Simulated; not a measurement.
**CaHBr (layers cut from the bulk crystal): converging the G0W0 gap**

How do accuracy and time trade against each other in G0W0 on CaHBr (layers cut from the bulk crystal)?

Method: G0W0 on PBEsol, plane waves, PAW.

## 1. Starting point

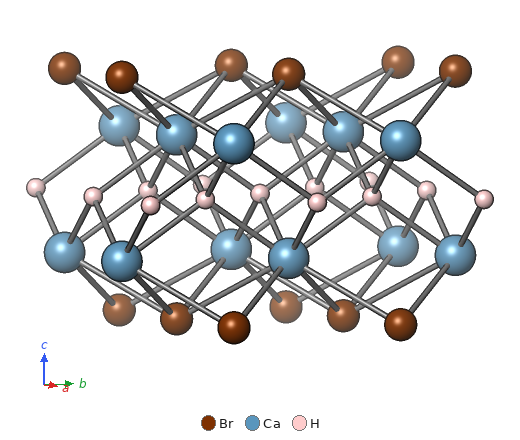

The cell as given, from the side, with the c axis up (bromine brown, calcium blue, hydrogen pink). 2×2×1 cells are drawn. Some periodic images of atoms are drawn too.

The cell holds 6 atoms: 2 Br, 2 Ca and 2 H. Its edges and angles: a = 3.730 Å, b = 3.730 Å, c = 33.700 Å, α = 90.0°, β = 90.0°, γ = 90.0°. It derives from CaHBr. Vacuum lies along c.

Structure file:

```cif
data_structure
_symmetry_space_group_name_H-M 'P 1'
_symmetry_Int_Tables_number 1
_cell_length_a 3.7302
_cell_length_b 3.7302
_cell_length_c 33.7000
_cell_angle_alpha 90.000
_cell_angle_beta 90.000
_cell_angle_gamma 90.000
_cell_volume 468.91
loop_
_atom_site_label
_atom_site_type_symbol
_atom_site_fract_x
_atom_site_fract_y
_atom_site_fract_z
_atom_site_occupancy
Br1 Br 0.00000 0.50000 0.42219 1
Ca2 Ca 0.50000 0.00000 0.46210 1
H3 H 0.50000 0.50000 0.50000 1
H4 H 0.00000 0.00000 0.50000 1
Ca5 Ca 0.00000 0.50000 0.53790 1
Br6 Br 0.50000 0.00000 0.57781 1
```

The structure was relaxed with PBEsol-D3(BJ). The runs that relaxed it are not among those shown. The default PAW set here is soft_2. Its files were made with PBE. The Coulomb interaction is cut off across the vacuum.

## 2. 91 empty bands, screening to 19.5 eV

Now the one-shot GW correction: screening in the RPA, then the self-energy of the levels asked for.

File input.yaml:

```yaml
crystal:
  lattice:
    - [3.7301671325, 0.0, 0.0]
    - [0.0, 3.7301671325, 0.0]
    - [0.0, 0.0, 33.7]
  atoms:
    - { symbol: Br, position: [0.0, 0.5, 0.4221900662] }
    - { symbol: Ca, position: [0.5, 0.0, 0.4620996269] }
    - { symbol: H, position: [0.5, 0.5, 0.5] }
    - { symbol: H, position: [0.0, 0.0, 0.5] }
    - { symbol: Ca, position: [0.0, 0.5, 0.5379003731] }
    - { symbol: Br, position: [0.5, 0.0, 0.5778099338] }
  periodic: [true, true, false]
kpoints:
  mp_grid: { grid: [4, 4, 1] }
hamiltonian:
  xc: pbesol
scf:
  occupations: { method: fixed }
gw:
  n_empty_bands: 91
  ecut_chi: 19.5
  qp_bands: [v2, c2]
  qp_kpoints: band_edges
  screening: { model: contour_deformation }
```

Command:

```
dft run input.yaml --threads 8 --pin off --max-ram 17510MiB --backend cpu --events-out ev --progress --plain --runs-dir out
```

Numbers of over 12 decimals in the logs are rounded to 6 here.

The program printed:

```text
Engine: dft, aarch64-unknown-linux-gnu
Pseudopotentials: kind: paw
Pseudopotential: Br, paw, valence charge 7, recommended cutoff 420 eV (normal), Br.paw
Pseudopotential: Ca, paw, valence charge 10, recommended cutoff 420 eV (normal), Ca.paw
Pseudopotential: H, paw, valence charge 1, recommended cutoff 420 eV (normal), H.paw
Functional definition: PBEsol
  exchange = pbesol_x
  correlation = pbesol_c
Crystal: 6 atoms, lattice volume = 468.907 Å³
Basis set: ecut = 420 eV, 9161 PW (Γ)
Bands: 24, of which v1, the nominal top of the filled ones, is band 18 counted from 1 (17 counted from 0)
Symmetry: 16 space group operations
Space group: P4/nmm (ITA 129), of the structure as read, at distance tolerance 7.8e-5 Å
k-points: 6 of 16
Non-local potential: Br, projectors of the file, l = 0: 2, l = 1: 2, l = 2: 2
Non-local potential: Ca, projectors of the file, l = 0: 3, l = 1: 2, l = 2: 2
Non-local potential: H, projectors of the file, l = 0: 2, l = 1: 1
PAW form: soft (Blöchl's): semilocal exchange-correlation on the pseudo side does not see the compensation charge
PAW frozen core: Br, regenerated for the run's functional, and the local potential with it (the file was generated under x = pbe(κ = 0.804, μ = 0.219515), c = pbe(β = 0.066725))
PAW frozen core: Ca, regenerated for the run's functional, and the local potential with it (the file was generated under x = pbe(κ = 0.804, μ = 0.219515), c = pbe(β = 0.066725))
PAW one-centre angular grid: Br, 110 points (default); XC on 64 Gauss nodes
PAW one-centre angular grid: Ca, 110 points (default); XC on 64 Gauss nodes
PAW one-centre angular grid: H, 110 points (default); XC on 64 Gauss nodes
Initial density: superposition of atomic densities (neutral atoms: chi_scale 0, normalization atom), corrected by the library's trained network
Initial wavefunctions: pseudopotential atomic-orbital guess
Functional: x = pbesol(κ = 0.804, μ = 0.123457), c = pbesol(β = 0.046)
SCF iter   1: F=—  HF=-9099.871302 eV  |F-HF|=—  |Δ(HF+E_count)|=         —  Δρ=2.55e-3  dr2=2.54e-2  ethr=1.77e-3  ⟨swp⟩=10.0  Hψ=949  notcnv=0  defer=25
preconditioner: auto → Resta (q_TF=auto, 1.779 Å⁻¹)  ε∞=1.6  [insulator: Δε(μ)=4.525 eV  Ē_g=10.255 eV  n_scr=46 (ndim 8)  ℏωp=7.7 eV  f_vac=0.733  ε∞_Penn≈1.6  vacuum switching on, ρ_ref=7.6e-3 e/Å³]
SCF iter   2: F=—  HF=-9099.865196 eV  |F-HF|=—  |Δ(HF+E_count)|=   6.11e-3  Δρ=9.86e-4  dr2=3.46e-3  ethr=7.06e-5  ⟨swp⟩=4.7  Hψ=306  notcnv=0  defer=24
SCF iter   3: F=—  HF=-9099.864774 eV  |F-HF|=—  |Δ(HF+E_count)|=   4.22e-4  Δρ=1.50e-4  dr2=5.15e-5  ethr=9.60e-6  ⟨swp⟩=4.0  Hψ=313  notcnv=0  defer=24
SCF iter   4: F=—  HF=-9099.864808 eV  |F-HF|=—  |Δ(HF+E_count)|=   3.36e-5  Δρ=4.00e-5  dr2=5.02e-6  ethr=1.43e-7  ⟨swp⟩=2.3  Hψ=264  notcnv=0  defer=24
SCF iter   5: F=—  HF=-9099.864813 eV  |F-HF|=—  |Δ(HF+E_count)|=   4.71e-6  Δρ=1.02e-5  dr2=1.54e-6  ethr=1.39e-8  ⟨swp⟩=2.7  Hψ=255  notcnv=0  defer=24
SCF iter   6: F=-9099.864812 eV  HF=-9099.864812 eV  |F-HF|=3.00e-8  |Δ(HF+E_count)|=   2.09e-7  Δρ=2.82e-6  dr2=8.56e-8  ethr=2.78e-10  ⟨swp⟩=44.7  Hψ=1738  notcnv=0
SCF 1 converged in 6 iterations: F = -9099.864812 eV  dr2 = 8.56e-8
  greatest PAW one-centre occupation: 0.995 electrons in one spin orbital (limit 2), on the Ca atom at site 4 (counted from 0), in its partial waves of l = 0
NSCF: frozen V_eff on 6 k-points
G₀W₀ screening: q 1/6
[... further progress lines ...]
SCF converged after 6 iterations
Free energy (F): -9099.864812 eV
Harris-Foulkes:  -9099.864812 eV  (|F-HF|=3.00e-8)
Internal energy: -9099.864812 eV  (E = F + TS)
E sigma→0 (E₀):  -9099.864812 eV
Fermi energy:    -6.772124 eV
--- Per-component energies (eV) ---
  E_band       = -708.268831
  E_kinetic    = 853.720735
  E_local      = -53807.012877  (includes V_loc(G=0)·N_el)
  E_nonlocal   = 273.149484
  E_hartree    = 26350.610724
  E_xc         = -815.388512
  E_vxc        = -575.251423  (∫ρ·V_xc dr)
  E_paw        = -6080.167426  (= ΣΔE_a)
  E_vpaw       = -154.123046  (= ΣTr[D̂ρ^β])
  E_aug_tail   = -0.002378  (compensation charges beyond the density's cutoff)
  E_ewald      = 24124.803308
  E_core_change = 0.422129  (= ΣΔE_core)
  E_smearing   = -0.000000  (= −TS)
  E_closure    = 0.000000  (closes the sum)
  Σ components = -9099.864812   (vs F -9099.864812, Δ=0.00e0)
--- Band table (eV; the first three rows and the last of 6) ---
  k-point 0: bands = [... 14 lower, -7.5195, -7.5195, -7.2828, -6.7721, -2.6956, -1.9616 (-1.9616°), -1.3191, -1.1266, ... 2 higher]
  k-point 1: bands = [... 14 lower, -7.5221, -7.4997, -7.1150, -6.9354, -2.0889, -2.0543, -1.4108, -1.2968 (-1.2968°), ... 2 higher]
  k-point 2: bands = [... 14 lower, -7.5011, -7.5011, -7.2656, -7.2656, -2.0767, -2.0767, -0.9789, -0.9789, ... 2 higher]
  k-point 5: bands = [... 14 lower, -8.1643, -8.1643, -7.6905, -7.6905, -2.1699, -2.1699, -0.4699, -0.4699, ... 2 higher]
  ° read free of the cell's end (the report's vacuum.weakly_bound_levels)
--- G₀W₀: contour deformation, 5 samples at zero and on the imaginary axis and 1 off it, 16 q-points, 91 empty bands' worth ---
  eigenvalues of the whole cell's RPA ε∞ on this k-mesh (on a slab, of 1 + 4πα/V) = 1.1782, 1.7573, 1.7573; static W/v taken at q = 0 is 0.680178
  bands read: the sum over 109 bands ends inside a degenerate multiplet in 4 slots, whose members it reads at an even weight; the widest, k=0: bands 109 to 110 (counted from 1) at 1/2 each
  gw.qp_kpoints: band_edges: 6 of 6 stored k-points solved, in 2 passes; an edge of the gap read off the rows below is read off those points alone
    ik  band        ε_KS         Σx   Σc(E_QP)       V_xc       Z   E_QP_lin       E_QP  E_QP is
     0    17     -7.2828   -17.7037     2.5376   -14.1343  0.8118    -8.3307    -8.3146  root
     0    18     -6.7721   -14.4732     2.0443   -11.7062  0.8181    -7.5008    -7.4949  root
     0    19     -2.6956    -6.7028    -3.4980   -12.4578  0.8253    -0.3631    -0.4386  root
     0    20     -1.9616    -5.9438    -3.0155   -10.6064  0.8403    -0.2778    -0.3146  root
     1    17     -7.1150   -18.0616     2.5716   -14.4991  0.8129    -8.1203    -8.1059  root
     1    18     -6.9354   -15.3093     2.3062   -12.1485  0.8160    -7.7991    -7.7900  root
     1    19     -2.0889    -6.9796    -3.6452   -12.9077  0.8187     0.2820     0.1940  root
     1    20     -2.0543    -6.6706    -3.5943   -12.5015  0.8224     0.2639     0.1823  root
     2    17     -7.2656   -17.1444     2.5460   -13.6270  0.8108    -8.2507    -8.2369  root
     2    18     -7.2656   -17.1444     2.5460   -13.6270  0.8108    -8.2507    -8.2369  root
     2    19     -2.0767    -6.3791    -3.7223   -12.3307  0.8189     0.2374     0.1525  root
     2    20     -2.0767    -6.3791    -3.7223   -12.3307  0.8189     0.2374     0.1525  root
     3    17     -7.1551   -18.0121     2.5684   -14.4893  0.8116    -8.1228    -8.1095  root
     3    18     -7.1529   -15.4113     2.4477   -12.0618  0.8127    -8.0655    -8.0548  root
     3    19     -1.9493    -7.0370    -3.5690   -12.8285  0.8201     0.3543     0.2732  root
     3    20     -1.5888    -6.1780    -3.7579   -12.1515  0.8181     0.7151     0.6268  root
     4    17     -7.4199   -16.9003     2.5915   -13.3498  0.8081    -8.3926    -8.3789  root
     4    18     -7.4199   -16.9003     2.5915   -13.3498  0.8081    -8.3926    -8.3789  root
     4    19     -1.7874    -6.5995    -3.7066   -12.4544  0.8170     0.4411     0.3609  root
     4    20     -1.7874    -6.5995    -3.7066   -12.4544  0.8170     0.4411     0.3609  root
     5    17     -7.6905   -15.7028     2.7623   -11.9155  0.8049    -8.7314    -8.7155  root
     5    18     -7.6905   -15.7028     2.7623   -11.9155  0.8049    -8.7314    -8.7155  root
     5    19     -2.1699    -6.4855    -3.3554   -11.6857  0.8257    -0.2753    -0.3252  root
     5    20     -2.1699    -6.4855    -3.3554   -11.6857  0.8257    -0.2753    -0.3252  root
```

Wall time 6.4 s (8 threads of Arm Neoverse V2, shared host); peak memory 1.1 GiB.

This step gave:

| Item | Value |
| --- | --- |
| bands summed | 109 |
| plane waves in the screening matrix | 93 |
| q-points in the mesh | 16 |
| G0W0 gap on the mesh | 7.056 eV |
| k of the valence top | 0, 0, 0 |
| k of the conduction bottom | 0, 0, 0 |
| starting gap on the mesh | 4.077 eV |
| Z at the valence top | 0.8181 |
| Z at the conduction bottom | 0.8253 |
| least direct G0W0 gap on the computed points | 7.056 eV |

The gap on the mesh goes from 4.08 eV to 7.06 eV, a correction of +2.98 eV. Between the two edge states, bare exchange in place of the xc potential would open the gap by 8.52 eV, and correlation takes back 5.54 eV.

## 3. 259 empty bands, screening to 39 eV

Another rung: the empty bands reach about as high as the screening cutoff, so the two stay in balance.

Changes to input.yaml since step 2:

```diff
@@ -20,4 +20,4 @@
 gw:
-  n_empty_bands: 91
-  ecut_chi: 19.5
+  n_empty_bands: 259
+  ecut_chi: 39.0
   qp_bands: [v2, c2]
```

The program printed:

```text
[...]
Crystal: 6 atoms, lattice volume = 468.907 Å³
Basis set: ecut = 420 eV, 9161 PW (Γ)
Bands: 24, of which v1, the nominal top of the filled ones, is band 18 counted from 1 (17 counted from 0)
Symmetry: 16 space group operations
[...]
k-points: 6 of 16
[...]
SCF iter   1: F=—  HF=-9099.871302 eV  |F-HF|=—  |Δ(HF+E_count)|=         —  Δρ=2.55e-3  dr2=2.54e-2  ethr=1.77e-3  ⟨swp⟩=10.0  Hψ=949  notcnv=0  defer=25
[...]
SCF iter   6: F=-9099.864812 eV  HF=-9099.864812 eV  |F-HF|=3.00e-8  |Δ(HF+E_count)|=   2.09e-7  Δρ=2.82e-6  dr2=8.56e-8  ethr=2.78e-10  ⟨swp⟩=44.7  Hψ=1738  notcnv=0
SCF 1 converged in 6 iterations: F = -9099.864812 eV  dr2 = 8.56e-8
[...]
NSCF: frozen V_eff on 6 k-points
G₀W₀ screening: q 1/6
[... further progress lines ...]
SCF converged after 6 iterations
Free energy (F): -9099.864812 eV
[...]
Internal energy: -9099.864812 eV  (E = F + TS)
E sigma→0 (E₀):  -9099.864812 eV
Fermi energy:    -6.772124 eV
[...]
--- Band table (eV; the first three rows and the last of 6) ---
  k-point 0: bands = [... 14 lower, -7.5195, -7.5195, -7.2828, -6.7721, -2.6956, -1.9616 (-1.9616°), -1.3191, -1.1266, ... 2 higher]
  k-point 1: bands = [... 14 lower, -7.5221, -7.4997, -7.1150, -6.9354, -2.0889, -2.0543, -1.4108, -1.2968 (-1.2968°), ... 2 higher]
  k-point 2: bands = [... 14 lower, -7.5011, -7.5011, -7.2656, -7.2656, -2.0767, -2.0767, -0.9789, -0.9789, ... 2 higher]
  k-point 5: bands = [... 14 lower, -8.1643, -8.1643, -7.6905, -7.6905, -2.1699, -2.1699, -0.4699, -0.4699, ... 2 higher]
  ° read free of the cell's end (the report's vacuum.weakly_bound_levels)
[...]
0    17     -7.2828   -17.7037     2.3655   -14.1343  0.7991    -8.5086    -8.4867  root
     0    18     -6.7721   -14.4732     1.8200   -11.7062  0.7982    -7.7300    -7.7192  root
     0    19     -2.6956    -6.7028    -3.8472   -12.4578  0.8170    -0.7369    -0.7878  root
     0    20     -1.9616    -5.9438    -3.2721   -10.6064  0.8345    -0.5464    -0.5712  root
     1    17     -7.1150   -18.0616     2.3920   -14.4991  0.7990    -8.3056    -8.2855  root
     1    18     -6.9354   -15.3093     2.0986   -12.1485  0.7966    -8.0123    -7.9975  root
     1    19     -2.0889    -6.9796    -3.9586   -12.9077  0.8114    -0.0581    -0.1194  root
     1    20     -2.0543    -6.6706    -3.9222   -12.5015  0.8146    -0.0895    -0.1456  root
[...]
5    17     -7.6905   -15.7028     2.5686   -11.9155  0.7852    -8.9327    -8.9091  root
     5    18     -7.6905   -15.7028     2.5686   -11.9155  0.7852    -8.9327    -8.9091  root
     5    19     -2.1699    -6.4855    -3.6488   -11.6857  0.8191    -0.5854    -0.6185  root
     5    20     -2.1699    -6.4855    -3.6488   -11.6857  0.8191    -0.5854    -0.6185  root
```

Run time: 18 s. Hardware: 8 threads; peak memory 2.6 GiB.

Numbers from this step:

```yaml
bands_summed: 277
plane_waves_in_the_screening_matrix: 243
q_points_in_the_mesh: 16
g0w0_gap_on_the_mesh: 6.931 eV
k_of_the_valence_top: 0, 0, 0
k_of_the_conduction_bottom: 0, 0, 0
starting_gap_on_the_mesh: 4.077 eV
z_at_the_valence_top: 0.7982
z_at_the_conduction_bottom: 0.8170
least_direct_g0w0_gap_on_the_computed_points: 6.931 eV
```

Against the run with 4×4×1 mesh, 91 empty bands, screening to 19.5 eV, the gap moves by −0.12 eV.

## 4. 557 empty bands, screening to 65 eV

Changes to input.yaml since step 3:

```diff
@@ -19,5 +19,6 @@
   occupations: { method: fixed }
+  convergence: { dr2_threshold: 1.0e-10 }
 gw:
-  n_empty_bands: 259
-  ecut_chi: 39.0
+  n_empty_bands: 557
+  ecut_chi: 65.0
   qp_bands: [v2, c2]
```

The program printed:

```text
[...]
Crystal: 6 atoms, lattice volume = 468.907 Å³
Basis set: ecut = 420 eV, 9161 PW (Γ)
Bands: 24, of which v1, the nominal top of the filled ones, is band 18 counted from 1 (17 counted from 0)
Symmetry: 16 space group operations
[...]
k-points: 6 of 16
[...]
1    20     -2.0545    -6.6707    -4.0684   -12.5017  0.8127    -0.2452    -0.2919  root
[...]
5    17     -7.6908   -15.7029     2.3829   -11.9155  0.7790    -9.1269    -9.0952  root
     5    18     -7.6908   -15.7029     2.3829   -11.9155  0.7790    -9.1269    -9.0952  root
     5    19     -2.1701    -6.4856    -3.7702   -11.6858  0.8181    -0.7126    -0.7402  root
     5    20     -2.1701    -6.4856    -3.7702   -11.6858  0.8181    -0.7126    -0.7402  root
[key lines of the parts left out:]
SCF converged after 9 iterations
Free energy (F): -9099.864812 eV
Fermi energy:    -6.772388 eV
```

Run time: 70 s. Hardware: 8 threads; peak memory 5.9 GiB.

Numbers from this step:

| Property | Result |
| --- | --- |
| bands summed | 575 |
| plane waves in the screening matrix | 609 |
| G0W0 gap on the mesh | 6.991 eV |
| k of the valence top | 0, 0, 0 |
| k of the conduction bottom | 0, 0, 0 |
| starting gap on the mesh | 4.077 eV |
| least direct G0W0 gap on the computed points | 6.991 eV |

Against the run with 4×4×1 mesh, 259 empty bands, screening to 39 eV, the gap moves by +0.06 eV.

## 5. 1025 empty bands, screening to 97.5 eV

Changes to input.yaml since step 4:

```diff
@@ -19,6 +19,5 @@
   occupations: { method: fixed }
-  convergence: { dr2_threshold: 1.0e-10 }
 gw:
-  n_empty_bands: 557
-  ecut_chi: 65.0
+  n_empty_bands: 1025
+  ecut_chi: 97.5
   qp_bands: [v2, c2]
```

The program printed:

```text
[...]
Crystal: 6 atoms, lattice volume = 468.907 Å³
Basis set: ecut = 420 eV, 9161 PW (Γ)
Bands: 24, of which v1, the nominal top of the filled ones, is band 18 counted from 1 (17 counted from 0)
Symmetry: 16 space group operations
[...]
k-points: 6 of 16
[...]
1    20     -2.0543    -6.6706    -4.1537   -12.5015  0.8117    -0.3354    -0.3772  root
[...]
5    17     -7.6905   -15.7028     2.2410   -11.9155  0.7765    -9.2760    -9.2368  root
     5    18     -7.6905   -15.7028     2.2410   -11.9155  0.7765    -9.2760    -9.2368  root
     5    19     -2.1699    -6.4855    -3.8464   -11.6857  0.8171    -0.7919    -0.8162  root
     5    20     -2.1699    -6.4855    -3.8464   -11.6857  0.8171    -0.7919    -0.8162  root
[key lines of the parts left out:]
SCF converged after 6 iterations
Free energy (F): -9099.864812 eV
Fermi energy:    -6.772124 eV
```

The job ended after 4 min (8 threads; peak memory 14 GiB; 30 min of CPU time).

This step gave:

* bands summed: 1043
* plane waves in the screening matrix: 995
* G0W0 gap on the mesh: 7.057 eV
* k of the valence top: 0, 0, 0
* k of the conduction bottom: 0, 0, 0
* starting gap on the mesh: 4.077 eV
* least direct G0W0 gap on the computed points: 7.057 eV

Against the run with 4×4×1 mesh, 557 empty bands, screening to 65 eV, the gap moves by +0.07 eV.

[end of part 1 of 2]

[Paths, hosts, dates, memory and timing lines, banners, echoed tables and standing remarks are left out of the program output.]

[Logs are printed without paths, hosts, clocks, repeated set-up lines and the standing remarks that a program may print on its own settings, such as how far it seeks lower states.]

[Runs of the session that timed out or met a known fault of the program may be left out.]

[Cells called generated may have been cut or substituted from an entry of the Crystallography Open Database or the Materials Project.]

[Hosts, paths, dates, database ids (printed as entryN), source tags and the programs' standing remarks are cut or masked in the printed files.]
